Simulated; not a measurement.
# Angle-resolved view of bilayer InSe

How far below the vacuum do the levels of bilayer InSe lie, and where along the normal do they sit? Spin–orbit coupling is left out of the bands unless a step names it.

What experiments report for this system:
- Band energy, 2L, splitting at Gamma between v and v1 (±3/2): 0.87 eV (micro-ARPES; exfoliated bilayer under graphene; 100 K; Graphene-covered film; difference of two fitted band energies). “Indirect to direct gap crossover in two-dimensional InSe revealed by ARPES”, 2019, arxiv:1901.06943.

Method: DFT, PBEsol, plane-wave PAW, default files, scalar-relativistic.

**1. Set-up**

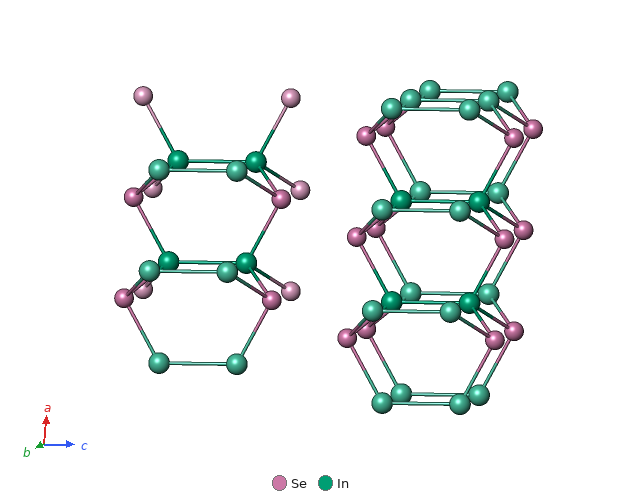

The cell as given, from the side, with the c axis across the page (selenium pink, indium teal). 2×1×1 cells are drawn. Some periodic images of atoms are drawn too.

The cell holds 8 atoms: 4 Se and 4 In. Its edges and angles: a = 4.000 Å, b = 4.000 Å, c = 28.798 Å, α = 90.0°, β = 90.0°, γ = 120.0°. It derives from InSe. How the cell was made: sheets cut from a layered crystal; 2 sheets; fields of 0 to 0.4 V/Å follow. Regions: L1, 1 atom (1 Se); L2, 1 atom (1 In); L3, 1 atom (1 In); mid, 2 atoms (2 Se); rest, 3 atoms (2 In and 1 Se). Vacuum lies along c.

**2. Relaxing the atoms**

Levels and vacuum steps follow bond lengths, so the atoms are relaxed first. A dispersion term is on, which sets the spacing of the sheets.

The input, input.yaml:

```yaml
crystal:
  lattice:
    - [4.0, 0.0, 0.0]
    - [-2.0, 3.464101615, 0.0]
    - [0.0, 0.0, 28.797712]
  atoms:
    - { symbol: Se, position: [0.0, 0.0, 0.739562643] }
    - { symbol: In, position: [0.333333333, 0.666666667, 0.695571509] }
    - { symbol: In, position: [0.333333333, 0.666666667, 0.597624561] }
    - { symbol: Se, position: [0.0, 0.0, 0.553516196] }
    - { symbol: Se, position: [0.333333333, 0.666666667, 0.446483804] }
    - { symbol: In, position: [0.666666667, 0.333333333, 0.40249267] }
    - { symbol: In, position: [0.666666667, 0.333333333, 0.304545722] }
    - { symbol: Se, position: [0.333333333, 0.666666667, 0.260437357] }
kpoints:
  mp_grid: { grid: [6, 6, 1] }
scf:
  occupations: { method: fermi_dirac, width: 0.02 }
  n_extra_bands: 8
hamiltonian:
  xc: pbesol
  pseudopotentials: { kind: paw }
  dispersion: d3bj
output:
  forces: true
  write_potential: true
  volumetric_format: []
relax:
  f_tol: 0.03
  max_steps: 45
```

Started as:

```sh
> dft run input.yaml --threads 4 --pin off --max-ram 11264MiB --backend cpu --events-out ev --progress --plain --runs-dir out
```

Numbers of over 12 decimals in the logs are rounded to 6 here.

The log of the run:

```text
scf.n_extra_bands = 8 over 58 filled bands (N_el = 116.0): the run solves 66 bands
Engine: dft, aarch64-unknown-linux-gnu
Pseudopotentials: kind: paw
Pseudopotential: Se, paw, valence charge 16, recommended cutoff 420 eV (normal), Se.paw
Pseudopotential: In, paw, valence charge 13, recommended cutoff 420 eV (normal), In.paw
Functional definition: PBEsol
  exchange = pbesol_x
  correlation = pbesol_c
Crystal: 8 atoms, lattice volume = 399.033 Å³
Basis set: ecut = 420 eV, 7861 PW (Γ), exchange–correlation on 54×54×400 points (8 copies of the dense FFT grid, shifted against one another)
Bands: 66, of which v1, the nominal top of the filled ones, is band 58 counted from 1 (57 counted from 0)
Symmetry: 6 space group operations
Space group: P3m1 (ITA 156), of the structure as read, at distance tolerance 7.4e-5 Å
k-points: 7 of 36 (time reversal used)
Non-local potential: Se, projectors of the file, l = 0: 2, l = 1: 2, l = 2: 3, l = 3: 1
Non-local potential: In, projectors of the file, l = 0: 2, l = 1: 2, l = 2: 2, l = 3: 2
PAW form: soft (Blöchl's): semilocal exchange-correlation on the pseudo side does not see the compensation charge
PAW frozen core: Se, regenerated for the run's functional, and the local potential with it (the file was generated under x = pbe(κ = 0.804, μ = 0.219515), c = pbe(β = 0.066725))
PAW frozen core: In, regenerated for the run's functional, and the local potential with it (the file was generated under x = pbe(κ = 0.804, μ = 0.219515), c = pbe(β = 0.066725))
PAW one-centre angular grid: Se, 590 points (default); XC on 64 Gauss nodes
PAW one-centre angular grid: In, 590 points (default); XC on 64 Gauss nodes
Initial density: superposition of atomic densities (neutral atoms: chi_scale 0, normalization atom), corrected by the library's trained network
Initial wavefunctions: pseudopotential atomic-orbital guess
Functional: x = pbesol(κ = 0.804, μ = 0.123457), c = pbesol(β = 0.046)
SCF iter   1: F=—  HF=-43804.242659 eV  |F-HF|=—  |Δ(HF+E_count)|=         —  Δρ=3.51e-3  dr2=1.68e-1  ethr=1.77e-3  ⟨swp⟩=7.9  Hψ=1978  notcnv=0
preconditioner: auto → Resta (q_TF=auto, 2.221 Å⁻¹)  ε∞=2.5  [insulator: Δε(μ)=1.081 eV  Ē_g=13.080 eV  σ=0.020 eV  W_gap=1.00  n_scr=86 (ndim 8)  ℏωp=16.2 eV  f_vac=0.427  D(μ)=0.00/eV (n_scr^D=0)  ε∞_Penn≈2.5  vacuum switching on, ρ_ref=1.2e-2 e/Å³]
SCF iter   2: F=—  HF=-43804.221668 eV  |F-HF|=—  |Δ(HF+E_count)|=   2.10e-2  Δρ=1.66e-3  dr2=8.51e-2  ethr=1.45e-4  ⟨swp⟩=3.0  Hψ=658  notcnv=0  defer=26
SCF iter   3: F=—  HF=-43804.214126 eV  |F-HF|=—  |Δ(HF+E_count)|=   7.54e-3  Δρ=8.19e-4  dr2=1.25e-2  ethr=7.34e-5  ⟨swp⟩=2.4  Hψ=527  notcnv=0  defer=26
SCF iter   4: F=—  HF=-43804.213101 eV  |F-HF|=—  |Δ(HF+E_count)|=   1.03e-3  Δρ=4.16e-4  dr2=9.21e-4  ethr=1.08e-5  ⟨swp⟩=1.9  Hψ=507  notcnv=0  defer=26
SCF iter   5: F=—  HF=-43804.213236 eV  |F-HF|=—  |Δ(HF+E_count)|=   1.34e-4  Δρ=1.57e-4  dr2=9.99e-5  ethr=7.94e-7  ⟨swp⟩=2.0  Hψ=534  notcnv=0  defer=26
SCF iter   6: F=-43804.213295 eV  HF=-43804.213297 eV  |F-HF|=2.42e-6  |Δ(HF+E_count)|=   6.18e-5  Δρ=3.60e-5  dr2=1.21e-5  ethr=1.94e-8  ⟨swp⟩=11.0  Hψ=4440  notcnv=0
SCF 1 converged in 6 iterations: F = -43804.213295 eV  dr2 = 1.21e-5
  greatest PAW one-centre occupation: 1.000 electrons in one spin orbital (limit 2), on the Se atom at site 4 (counted from 0), in its partial waves of l = 2
relax step   1: F+E_penalty+E_count = -43804.21329501 eV  Δ(F+E_penalty+E_count) = +0.000e0 eV  max|allowed force component| = 3.481e-1 eV/Å  Δτ_max = 0.0000 Å  (6 SCF iters, dr2 threshold 2.25e-5 eV, accepted)
Initial density: handed on by an earlier stage of this run
Initial wavefunctions: those handed on with the density
iter 1 solved again at ethr=6.70e-5 eV; its pass at ethr=3.10e-3 eV (dr2=7.77e-2 eV) is discarded
SCF iter   1: F=—  HF=-43804.168878 eV  |F-HF|=—  |Δ(HF+E_count)|=         —  Δρ=5.82e-3  dr2=7.84e-2  ethr=6.70e-5  ⟨swp⟩=2.0  Hψ=1880  notcnv=0  defer=26
preconditioner: auto → Resta (q_TF=auto, 2.221 Å⁻¹)  ε∞=2.5  [insulator: Δε(μ)=1.202 eV  Ē_g=13.158 eV  σ=0.020 eV  W_gap=1.00  n_scr=86 (ndim 8)  ℏωp=16.2 eV  f_vac=0.439  D(μ)=0.00/eV (n_scr^D=0)  ε∞_Penn≈2.5  vacuum switching on, ρ_ref=1.3e-2 e/Å³]
SCF iter   2: F=—  HF=-43804.157503 eV  |F-HF|=—  |Δ(HF+E_count)|=   1.14e-2  Δρ=2.90e-3  dr2=2.74e-2  ethr=6.70e-5  ⟨swp⟩=2.0  Hψ=518  notcnv=0  defer=26
SCF iter   3: F=—  HF=-43804.156387 eV  |F-HF|=—  |Δ(HF+E_count)|=   1.12e-3  Δρ=1.52e-3  dr2=2.79e-2  ethr=2.36e-5  ⟨swp⟩=2.1  Hψ=525  notcnv=0  defer=26
SCF iter   4: F=—  HF=-43804.153798 eV  |F-HF|=—  |Δ(HF+E_count)|=   2.59e-3  Δρ=2.37e-4  dr2=8.65e-4  ethr=2.36e-5  ⟨swp⟩=2.0  Hψ=531  notcnv=0  defer=26
SCF iter   5: F=—  HF=-43804.153703 eV  |F-HF|=—  |Δ(HF+E_count)|=   9.54e-5  Δρ=1.02e-4  dr2=6.59e-5  ethr=7.46e-7  ⟨swp⟩=2.1  Hψ=669  notcnv=0  defer=26
SCF iter   6: F=—  HF=-43804.153709 eV  |F-HF|=—  |Δ(HF+E_count)|=   5.90e-6  Δρ=4.32e-5  dr2=1.67e-5  ethr=5.68e-8  ⟨swp⟩=2.0  Hψ=796  notcnv=0  defer=26
SCF iter   7: F=—  HF=-43804.153712 eV  |F-HF|=—  |Δ(HF+E_count)|=   3.03e-6  Δρ=2.10e-5  dr2=1.03e-5  ethr=6.53e-9  ⟨swp⟩=10.9  Hψ=4356  notcnv=0
SCF iter   8: F=-43804.153711 eV  HF=-43804.153711 eV  |F-HF|=5.80e-8  |Δ(HF+E_count)|=   9.51e-7  Δρ=5.84e-6  dr2=2.57e-7  ethr=6.53e-9  ⟨swp⟩=10.0  Hψ=4139  notcnv=0
SCF 2 converged in 8 iterations: F = -43804.153711 eV  dr2 = 2.57e-7
relax step   2: F+E_penalty+E_count = -43804.15371078 eV  Δ(F+E_penalty+E_count) = +5.958e-2 eV  max|allowed force component| = 9.662e-1 eV/Å  Δτ_max = 0.1906 Å  (8 SCF iters, dr2 threshold 7.57e-6 eV, rejected (line search))
SCF iter   1: F=—  HF=-43804.247870 eV  |F-HF|=—  |Δ(HF+E_count)|=         —  Δρ=3.17e-3  dr2=2.32e-2  ethr=1.76e-4  ⟨swp⟩=5.6  Hψ=1285  notcnv=0  defer=19
preconditioner: auto → Resta (q_TF=auto, 2.221 Å⁻¹)  ε∞=2.5  [insulator: Δε(μ)=1.120 eV  Ē_g=13.144 eV  σ=0.020 eV  W_gap=1.00  n_scr=86 (ndim 8)  ℏωp=16.2 eV  f_vac=0.431  D(μ)=0.00/eV (n_scr^D=0)  ε∞_Penn≈2.5  vacuum switching on, ρ_ref=1.3e-2 e/Å³]
SCF iter   2: F=—  HF=-43804.243754 eV  |F-HF|=—  |Δ(HF+E_count)|=   4.12e-3  Δρ=1.46e-3  dr2=7.99e-3  ethr=2.00e-5  ⟨swp⟩=2.1  Hψ=798  notcnv=0  defer=24
SCF iter   3: F=—  HF=-43804.243568 eV  |F-HF|=—  |Δ(HF+E_count)|=   1.86e-4  Δρ=8.48e-4  dr2=8.35e-3  ethr=6.89e-6  ⟨swp⟩=2.0  Hψ=538  notcnv=0  defer=24
SCF iter   4: F=—  HF=-43804.242863 eV  |F-HF|=—  |Δ(HF+E_count)|=   7.05e-4  Δρ=2.04e-4  dr2=6.39e-4  ethr=6.89e-6  ⟨swp⟩=2.0  Hψ=525  notcnv=0  defer=24
SCF iter   5: F=—  HF=-43804.242812 eV  |F-HF|=—  |Δ(HF+E_count)|=   5.12e-5  Δρ=6.49e-5  dr2=2.18e-5  ethr=5.51e-7  ⟨swp⟩=2.0  Hψ=510  notcnv=0  defer=24
SCF iter   6: F=—  HF=-43804.242796 eV  |F-HF|=—  |Δ(HF+E_count)|=   1.57e-5  Δρ=3.02e-5  dr2=6.78e-6  ethr=1.88e-8  ⟨swp⟩=2.0  Hψ=716  notcnv=0  defer=24
SCF iter   7: F=—  HF=-43804.242798 eV  |F-HF|=—  |Δ(HF+E_count)|=   1.74e-6  Δρ=1.64e-5  dr2=5.80e-6  ethr=5.84e-9  ⟨swp⟩=2.0  Hψ=538  notcnv=0  defer=24
SCF iter   8: F=-43804.242797 eV  HF=-43804.242797 eV  |F-HF|=3.25e-8  |Δ(HF+E_count)|=   3.86e-7  Δρ=3.58e-6  dr2=8.96e-8  ethr=8.62e-11  ⟨swp⟩=8.6  Hψ=3421  notcnv=0
SCF 3 converged in 8 iterations: F = -43804.242797 eV  dr2 = 8.96e-8
relax step   3: F+E_penalty+E_count = -43804.24279724 eV  Δ(F+E_penalty+E_count) = -2.950e-2 eV  max|allowed force component| = 1.223e-1 eV/Å  Δτ_max = 0.0926 Å  (8 SCF iters, accepted)
[...]
relax step   4: F+E_penalty+E_count = -43804.25495043 eV  Δ(F+E_penalty+E_count) = -1.215e-2 eV  max|allowed force component| = 6.725e-2 eV/Å  Δτ_max = 0.0602 Å  (7 SCF iters, dr2 threshold 9.34e-7 eV, accepted)
[...]
relax step   5: F+E_penalty+E_count = -43804.26073099 eV  Δ(F+E_penalty+E_count) = -5.781e-3 eV  max|allowed force component| = 1.262e-1 eV/Å  Δτ_max = 0.1460 Å  (9 SCF iters, accepted)
[...]
relax step   6: F+E_penalty+E_count = -43804.26481706 eV  Δ(F+E_penalty+E_count) = -4.086e-3 eV  max|allowed force component| = 5.146e-3 eV/Å  Δτ_max = 0.0434 Å  (5 SCF iters, dr2 threshold 4.82e-6 eV, accepted)
iter 1 solved again at ethr=2.64e-9 eV; its pass at ethr=3.10e-3 eV (dr2=3.07e-6 eV) is discarded
SCF iter   1: F=—  HF=-43804.264806 eV  |F-HF|=—  |Δ(HF+E_count)|=         —  Δρ=2.45e-5  dr2=3.07e-6  ethr=2.64e-9  ⟨swp⟩=1.0  Hψ=1148  notcnv=0  defer=24
preconditioner: auto → Resta (q_TF=auto, 2.221 Å⁻¹)  ε∞=2.5  [insulator: Δε(μ)=1.009 eV  Ē_g=13.163 eV  σ=0.020 eV  W_gap=1.00  n_scr=86 (ndim 8)  ℏωp=16.2 eV  f_vac=0.441  D(μ)=0.00/eV (n_scr^D=0)  ε∞_Penn≈2.5  vacuum switching on, ρ_ref=1.3e-2 e/Å³]
SCF iter   2: F=—  HF=-43804.264818 eV  |F-HF|=—  |Δ(HF+E_count)|=   1.22e-5  Δρ=1.36e-5  dr2=7.85e-7  ethr=2.64e-9  ⟨swp⟩=2.0  Hψ=517  notcnv=0  defer=24
SCF iter   3: F=—  HF=-43804.264818 eV  |F-HF|=—  |Δ(HF+E_count)|=   2.10e-7  Δρ=7.77e-6  dr2=4.81e-7  ethr=6.77e-10  ⟨swp⟩=2.0  Hψ=516  notcnv=0  defer=24
SCF iter   4: F=—  HF=-43804.264819 eV  |F-HF|=—  |Δ(HF+E_count)|=   1.34e-7  Δρ=2.68e-6  dr2=3.06e-7  ethr=4.14e-10  ⟨swp⟩=2.0  Hψ=516  notcnv=0  defer=24
SCF iter   5: F=-43804.264819 eV  HF=-43804.264819 eV  |F-HF|=8.29e-10  |Δ(HF+E_count)|=   1.78e-8  Δρ=1.09e-6  dr2=9.04e-9  ethr=8.62e-11  ⟨swp⟩=7.4  Hψ=3148  notcnv=0
SCF 7 converged in 5 iterations: F = -43804.264819 eV  dr2 = 9.04e-9
relax step   7: F+E_penalty+E_count = -43804.26481859 eV  Δ(F+E_penalty+E_count) = -1.529e-6 eV  max|allowed force component| = 5.725e-3 eV/Å  Δτ_max = 0.0000 Å  (5 SCF iters, accepted)
NSCF: frozen V_eff on 7 k-points
the band table was solved once a step of the walk had ended and its energy, with any forces and stress, was formed, with the checks that follow a solve (2158 applications of the Hamiltonian). They found nothing against the state; the energy, forces and stress were not computed again (output.eigenvalues in the input reference)
SCF converged after 5 iterations
Free energy (F): -43804.264819 eV
Harris-Foulkes:  -43804.264819 eV  (|F-HF|=8.29e-10)
Internal energy: -43804.264819 eV  (E = F + TS)
E sigma→0 (E₀):  -43804.264819 eV
Fermi energy:    2.177178 eV
--- Per-component energies (eV) ---
  E_band       = -2436.817822
  E_kinetic    = 1447.925615
  E_local      = -100967.392141  (includes V_loc(G=0)·N_el)
  E_nonlocal   = -897.013982
  E_hartree    = 49555.693470
  E_xc         = -1266.555128
  E_vxc        = -790.954301  (∫ρ·V_xc dr)
  E_paw        = -23808.072292  (= ΣΔE_a)
  E_vpaw       = -340.774707  (= ΣTr[D̂ρ^β])
  E_aug_tail   = -0.002307  (compensation charges beyond the density's cutoff)
  E_ewald      = 32128.207758
  E_disp       = -2.033223  (pairwise vdW)
  E_core_change = 4.977412  (= ΣΔE_core)
  E_smearing   = -0.000000  (= −TS)
  E_closure    = -0.000000  (closes the sum)
  Σ components = -43804.264819   (vs F -43804.264819, Δ=0.00e0)
--- Forces (eV/Å), atoms counted from 1 ---
  atom   1  Se     0.00000000    -0.00000000     0.00147672
  atom   2  In     0.00000000     0.00000000     0.00138535
  atom   3  In     0.00000000     0.00000000    -0.00012759
  atom   4  Se     0.00000000    -0.00000000     0.00572640
  atom   5  Se     0.00000000    -0.00000000    -0.00404183
  atom   6  In     0.00000000     0.00000000    -0.00135167
  atom   7  In     0.00000000     0.00000000    -0.00180900
  atom   8  Se     0.00000000    -0.00000000    -0.00124734
  max |Σ_I F_I| component: 1.11e-5 eV/Å
--- Band table (eV; the first three rows and the last of 7) ---
  k-point 0: bands = [... 54 lower, 0.8199, 0.8974, 0.8974, 1.6090, 2.6639, 3.4763, 4.0576, 4.1625, ... 4 higher]
  k-point 1: bands = [... 54 lower, 0.5196, 0.6527, 1.1111, 1.6543, 3.7626, 4.0206, 4.6893, 4.7851, ... 4 higher]
  k-point 2: bands = [... 54 lower, 0.0164, 0.1964, 0.7846, 0.9968, 3.5191, 3.7307, 3.9294, 4.1779, ... 4 higher]
  k-point 6: bands = [... 54 lower, -0.2167, -0.0447, 0.1260, 0.3819, 3.6690, 3.7969, 4.4912, 4.5346, ... 4 higher]
--- Relaxed structure (7 steps of the walk, 6 accepted, 0 SCFs on fresh bases) ---
  F+E_penalty+E_count = -43804.26481859 eV   max|allowed force component| = 5.725e-3 eV/Å
  atoms:
    - { symbol: Se, position: [-2.775557561562892e-17, -1.6190752446758435e-17, 0.730936] }
    - { symbol: In, position: [0.333333, 0.666667, 0.686798] }
    - { symbol: In, position: [0.333333, 0.666667, 0.591168] }
    - { symbol: Se, position: [-2.775557561562892e-17, -1.6190752446758435e-17, 0.547180] }
    - { symbol: Se, position: [0.333333, 0.666667, 0.452823] }
    - { symbol: In, position: [0.666667, 0.333333, 0.408898] }
    - { symbol: In, position: [0.666667, 0.333333, 0.313288] }
    - { symbol: Se, position: [0.333333, 0.666667, 0.269144] }
```

It took 31 s on 4 threads of Arm Neoverse V1, shared host; peak memory 0.89 GiB.

Relaxation path:

```csv
step,energy less that of the first step (eV),largest force component (eV/Å)
1,0.0000,0.3481
2,0.0596,0.9662
3,-0.0295,0.1223
4,-0.0417,0.0673
5,-0.0474,0.1262
6,-0.0515,0.0051
7,-0.0515,0.0057
```

Relaxation step 2 was tried and not accepted.

The run keeps the 6 symmetry operations that it works with, so distortions that break them were not tested.

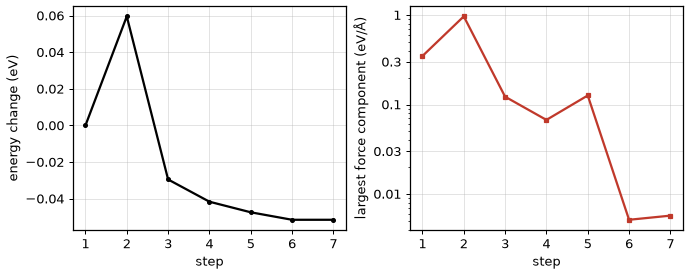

Energy and largest force along the relaxation.

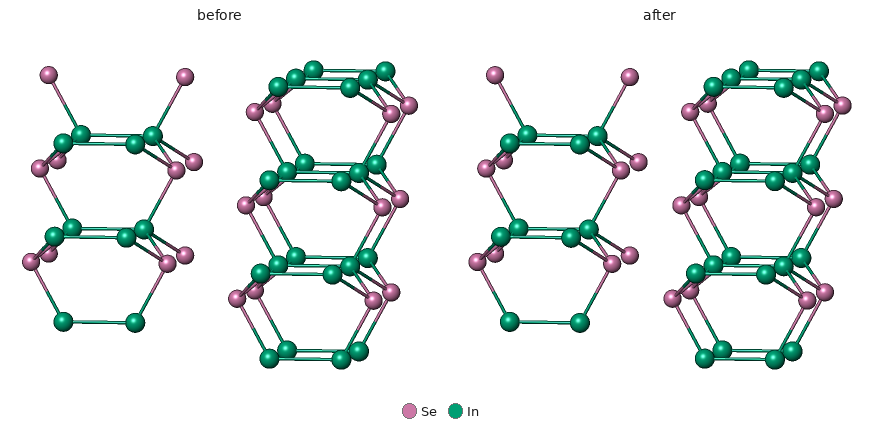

The structure before and after the relaxation, drawn at the same scale.

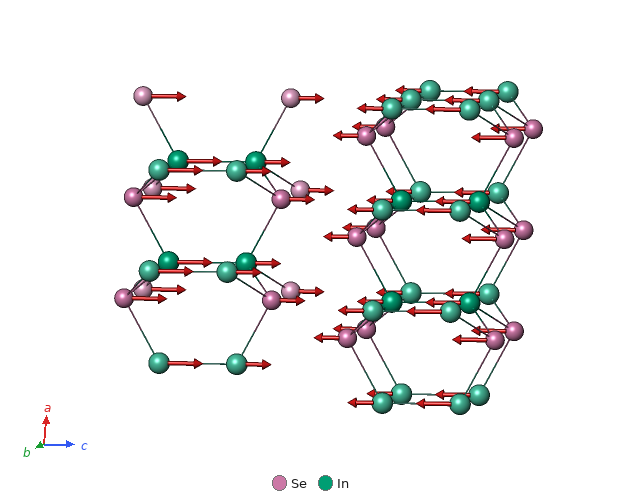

Displacements in the relaxation, exaggerated; the longest in the cell stands for 0.25 Å. 2×1×1 cells are drawn. Some periodic images of atoms are drawn too.

The atoms that moved most (Å):

```csv
atom,dx,dy,dz,length
In2,0.000,0.000,-0.253,0.253
In7,0.000,0.000,0.252,0.252
Se8,0.000,0.000,0.251,0.251
Se1,0.000,0.000,-0.248,0.248
In3,0.000,0.000,-0.186,0.186
In6,0.000,0.000,0.184,0.184
Se5,0.000,0.000,0.183,0.183
Se4,0.000,0.000,-0.182,0.182
```

Numbers from this step:

```
free energy                                                         : -43804.2648 eV
Fermi energy                                                        : 2.177 eV
symmetry operations                                                 : 6
gap on the k-mesh                                                   : 1.010 eV
ionisation potential, upper face                                    : 5.603 eV
upper vacuum level less the lowest empty level (Kohn–Sham affinity) : 4.593 eV
ionisation potential, lower face                                    : 5.603 eV
```

The relaxation ends 6.4 meV an atom lower, with a largest force component of 0.0057 eV/Å.

(Continued in part 2 of 4.)

[Logs are printed without paths, hosts, clocks, repeated set-up lines and the standing remarks that a program may print on its own settings, such as how far it seeks lower states.]

[Hosts, paths, dates, database ids (printed as entryN), source tags and the programs' standing remarks are cut or masked in the printed files.]

[Maps of the electrostatic potential energy from the program leave out the sawtooth potential of an applied field or a dipole correction, so their vacuum need not be flat; work functions include it.]
